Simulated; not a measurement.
# Al₃Nb: a superstructure and its bands

Al₃Nb (space group I4/mmm, No. 139), with a = 3.834 Å and c = 8.585 Å. The primitive cell is four times as large as that of a simpler lattice with one atom a cell, if the elements that take turns on its sites are counted as one. The map shows how much of each wave vector k of the small cell the states hold. For this picture levels are drawn 160 meV wide (full width at half height); dark means much weight. Taken from an LDA calculation by the program (a plane-wave cutoff of 420 eV and 12 × 12 × 12 k-points). Zero is the Fermi level. Labels are those of the small cell's zone, taken as ideal and cubic; the true cell is far from cubic, so points that a cubic lattice makes alike can differ here.

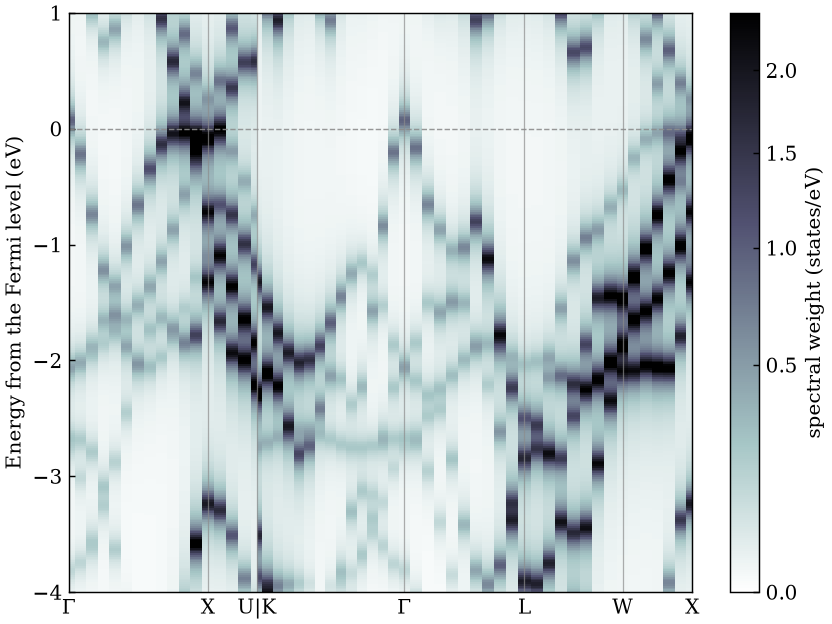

Levels that hold at least 0.8 of a state, those at one energy counted together, carry under 1 % of the filled weight down to −4.0 eV, fragments under one half 51 %. In this range no band of the simple lattice runs through unbroken. Deeper bands aren't counted, and may be mixed less or more.

Spin–orbit coupling is left out. The run says nothing on whether this crystal structure is the stable one.

Cost of the run (SCF, states at listed k-points, bands and DOS, LDA, NbAl3, 4 atoms, k-mesh 12×12×12, cutoff 420 eV, dense mesh 18×18×18): 9.3 s of wall time on 4 threads of Arm Neoverse V1, shared host.
